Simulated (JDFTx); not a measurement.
**Band-structure run of SrO**

System: SrO (2 atoms in the cell).
Method: Kohn-Sham DFT of a periodic cell, PBEsol, SG15-PBE-1.2, no spin polarisation (JDFTx 1.7.0 (patched build)).

The structure derives from an entry of the Crystallography Open Database.

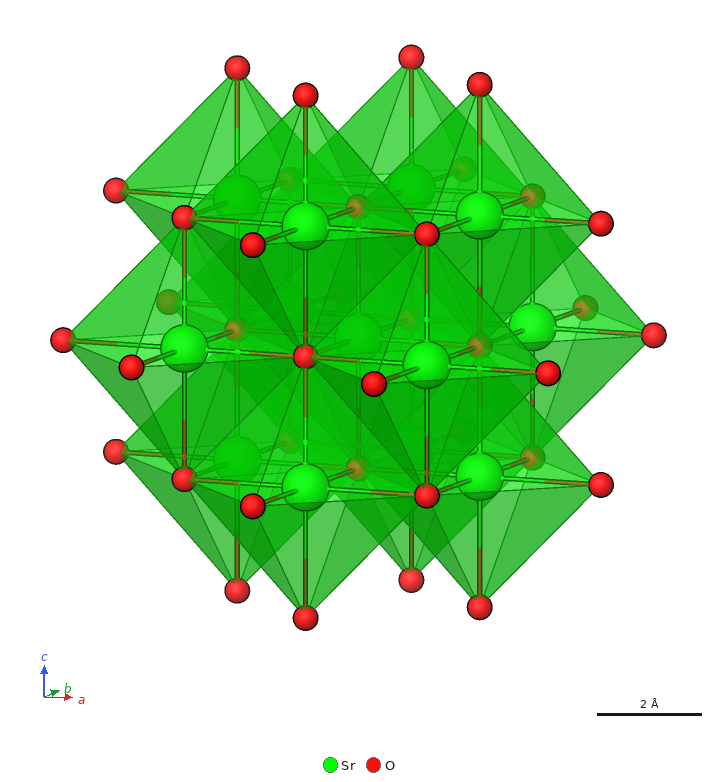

The structure (polyhedral view of the cell 4 times as large as that of the calculation, set on its symmetry axes, seen slightly off an axis; polyhedra are completed across the faces of the cell). An atom can appear more than once, as a periodic image.

### Input file
```
include SrO.lattice
coords-type Lattice
include SrO.ionpos

ion-species pseudo/Sr.upf
ion-species pseudo/O.upf
elec-cutoff 50 400
elec-ex-corr gga-PBEsol
elec-smearing Fermi 0.0018374661
elec-n-bands 14
electronic-minimize nIterations 30 energyDiffThreshold 1e-06
davidson-band-ratio 1.3
forces-output-coords Cartesian
include path.kpoints
symmetries none
fix-electron-density run.$VAR

dump-name bands.$VAR
dump End Ecomponents EigStats BandEigs Kpoints Forces
```

### File SrO.lattice
```
lattice \
    0.0000000000     4.8496041536     4.8496041536 \
    4.8496041536     0.0000000000     4.8496041536 \
    4.8496041536     4.8496041536     0.0000000000
```

### File SrO.ionpos
```
ion Sr     0.5000000000     0.5000000000     0.5000000000 1
ion O      0.0000000000     0.0000000000     0.0000000000 1
```

### File path.kpoints
```
kpoint +0.0000000000 +0.0000000000 +0.0000000000 0.020000000000
kpoint +0.0714285714 +0.0000000000 +0.0714285714 0.020000000000
kpoint +0.1428571429 +0.0000000000 +0.1428571429 0.020000000000
kpoint +0.2142857143 +0.0000000000 +0.2142857143 0.020000000000
kpoint +0.2857142857 +0.0000000000 +0.2857142857 0.020000000000
kpoint +0.3571428571 +0.0000000000 +0.3571428571 0.020000000000
kpoint +0.4285714286 +0.0000000000 +0.4285714286 0.020000000000
kpoint +0.5000000000 +0.0000000000 +0.5000000000 0.020000000000
kpoint +0.5000000000 +0.0833333333 +0.5833333333 0.020000000000
kpoint +0.5000000000 +0.1666666667 +0.6666666667 0.020000000000
kpoint +0.5000000000 +0.2500000000 +0.7500000000 0.020000000000
kpoint +0.4375000000 +0.3125000000 +0.7500000000 0.020000000000
kpoint +0.3750000000 +0.3750000000 +0.7500000000 0.020000000000
kpoint +0.3281250000 +0.3281250000 +0.6562500000 0.020000000000
kpoint +0.2812500000 +0.2812500000 +0.5625000000 0.020000000000
kpoint +0.2343750000 +0.2343750000 +0.4687500000 0.020000000000
kpoint +0.1875000000 +0.1875000000 +0.3750000000 0.020000000000
kpoint +0.1406250000 +0.1406250000 +0.2812500000 0.020000000000
kpoint +0.0937500000 +0.0937500000 +0.1875000000 0.020000000000
kpoint +0.0468750000 +0.0468750000 +0.0937500000 0.020000000000
kpoint +0.0000000000 +0.0000000000 +0.0000000000 0.020000000000
kpoint +0.0833333333 +0.0833333333 +0.0833333333 0.020000000000
kpoint +0.1666666667 +0.1666666667 +0.1666666667 0.020000000000
kpoint +0.2500000000 +0.2500000000 +0.2500000000 0.020000000000
kpoint +0.3333333333 +0.3333333333 +0.3333333333 0.020000000000
kpoint +0.4166666667 +0.4166666667 +0.4166666667 0.020000000000
kpoint +0.5000000000 +0.5000000000 +0.5000000000 0.020000000000
kpoint +0.5250000000 +0.4500000000 +0.5250000000 0.020000000000
kpoint +0.5500000000 +0.4000000000 +0.5500000000 0.020000000000
kpoint +0.5750000000 +0.3500000000 +0.5750000000 0.020000000000
kpoint +0.6000000000 +0.3000000000 +0.6000000000 0.020000000000
kpoint +0.6250000000 +0.2500000000 +0.6250000000 0.020000000000
kpoint +0.5625000000 +0.2500000000 +0.6875000000 0.020000000000
kpoint +0.5000000000 +0.2500000000 +0.7500000000 0.020000000000
kpoint +0.5000000000 +0.2916666667 +0.7083333333 0.020000000000
kpoint +0.5000000000 +0.3333333333 +0.6666666667 0.020000000000
kpoint +0.5000000000 +0.3750000000 +0.6250000000 0.020000000000
kpoint +0.5000000000 +0.4166666667 +0.5833333333 0.020000000000
kpoint +0.5000000000 +0.4583333333 +0.5416666667 0.020000000000
kpoint +0.5000000000 +0.5000000000 +0.5000000000 0.020000000000
kpoint +0.4791666667 +0.4791666667 +0.5416666667 0.020000000000
kpoint +0.4583333333 +0.4583333333 +0.5833333333 0.020000000000
kpoint +0.4375000000 +0.4375000000 +0.6250000000 0.020000000000
kpoint +0.4166666667 +0.4166666667 +0.6666666667 0.020000000000
kpoint +0.3958333333 +0.3958333333 +0.7083333333 0.020000000000
kpoint +0.3750000000 +0.3750000000 +0.7500000000 0.020000000000
kpoint +0.6250000000 +0.2500000000 +0.6250000000 0.020000000000
kpoint +0.5833333333 +0.1666666667 +0.5833333333 0.020000000000
kpoint +0.5416666667 +0.0833333333 +0.5416666667 0.020000000000
kpoint +0.5000000000 +0.0000000000 +0.5000000000 0.020000000000
```

Machine: 1 thread of AMD EPYC (Zen 5), 32 GiB of memory available, shared host.

Run as:
```bash
jdftx -c 1 -i bands.in -o bands.out
```

### The program's output
```
*************** JDFTx 1.7.0 (patched build) ***************

Input parsed successfully to the following command list (including defaults):
[... the input with its defaults ...]

---------- Initializing the Grid ----------
R =
[            0       4.8496       4.8496  ]
[       4.8496            0       4.8496  ]
[       4.8496       4.8496            0  ]
unit cell volume = 228.112
G =
[  -0.647804   0.647804   0.647804  ]
[   0.647804  -0.647804   0.647804  ]
[   0.647804   0.647804  -0.647804  ]
Minimum fftbox size, Smin = [  64  64  64  ]
Chosen fftbox size, S = [  64  64  64  ]

---------- Initializing tighter grid for wavefunction operations ----------
R =
[            0       4.8496       4.8496  ]
[       4.8496            0       4.8496  ]
[       4.8496       4.8496            0  ]
unit cell volume = 228.112
G =
[  -0.647804   0.647804   0.647804  ]
[   0.647804  -0.647804   0.647804  ]
[   0.647804   0.647804  -0.647804  ]
Minimum fftbox size, Smin = [  44  44  44  ]
Chosen fftbox size, S = [  48  48  48  ]

---------- Exchange Correlation functional ----------
Initalized PBEsol GGA exchange.
Initalized PBEsol GGA correlation.

---------- Setting up pseudopotentials ----------
Width of ionic core gaussian charges (only for fluid interactions / plotting) set to 0

Reading pseudopotential file 'pseudo/Sr.upf':
  'Sr' pseudopotential, 'PBE' functional
  Generated using ONCVPSP code by D. R. Hamann
  10 valence electrons, 0 orbitals, 6 projectors, 602 radial grid points, with lMax = 2
  Core radius for overlap checks: 2.40 bohrs.

Reading pseudopotential file 'pseudo/O.upf':
  'O' pseudopotential, 'PBE' functional
  Generated using ONCVPSP code by D. R. Hamann
  6 valence electrons, 0 orbitals, 4 projectors, 602 radial grid points, with lMax = 1
  Core radius for overlap checks: 1.29 bohrs.

Initialized 2 species with 2 total atoms.

Folded 50 k-points by 1x1x1 to 50 k-points.

---------- Setting up k-points, bands, fillings ----------
No reducable k-points.
Computing the number of bands and number of electrons
Calculating initial fillings.
nElectrons:  16.000000   nBands: 14   nStates: 50

----- Setting up reduced wavefunction bases (one per k-point) -----
average nbasis = 3850.200 , ideal nbasis = 3852.103

---------- Setting up ewald sum ----------
Optimum gaussian width for ewald sums = 2.202606 bohr.
Real space sum over 1331 unit cells with max indices [  5  5  5  ]
Reciprocal space sum over 2197 terms with max indices [  6  6  6  ]

---------- Allocating electronic variables ----------
Reading n from file 'run.n' ... done
Initializing wave functions:  (No orbitals for LCAO)  bandwidth-limited random numbers

----------- Band structure minimization -------------
Minimization will be done independently for each quantum number.

---- Minimization of quantum number:     0  [ +0.0000000 +0.0000000 +0.0000000 ]  0.040000000 ----
BandDavidson: Iter:   0  Eband: +0.256348491029880
BandDavidson: Iter:   1  Eband: +0.121456446538869  dEband: -1.348920e-01
BandDavidson: Iter:   2  Eband: +0.097314065231524  dEband: -2.414238e-02
BandDavidson: Iter:   3  Eband: +0.091350381941293  dEband: -5.963683e-03
[... 688 lines of inner loops ...]
BandDavidson: Iter:   8  Eband: +0.107440841477041  dEband: -3.024911e-06
BandDavidson: Iter:   9  Eband: +0.107440279228616  dEband: -5.622484e-07
BandDavidson: Converged (dEband<1.000000e-06)
	FillingsUpdate:  mu: +0.354841318  nElectrons: 16.000000

Dumping 'bands.eigStats' ...
	eMin: -0.893144 at state 20 ( [ +0.000000 +0.000000 +0.000000 ] spin 0 )
	HOMO: +0.287628 at state 20 ( [ +0.000000 +0.000000 +0.000000 ] spin 0 )
	mu  : +0.354841
	LUMO: +0.404418 at state 49 ( [ +0.500000 +0.000000 +0.500000 ] spin 0 )
	eMax: +0.767574 at state 14 ( [ +0.281250 +0.281250 -0.437500 ] spin 0 )
	HOMO-LUMO gap: +0.116791
	Optical gap  : +0.119533 at state 49 ( [ +0.500000 +0.000000 +0.500000 ] spin 0 )
Done!
```

### Results in brief

| quantity | value |
| --- | --- |
| outcome | converged |
| space group (tolerance 0.01 Å) | Fm-3m (225) |
| electrons treated | 16 |
| gap on the band path | 3.18 eV |
| wall time | 16 s |
| peak memory | 0.11 GiB |

Points of doubt noted for this run: coarse mesh. The k-point mesh is coarse for a cell of this size, so the results may not be converged.
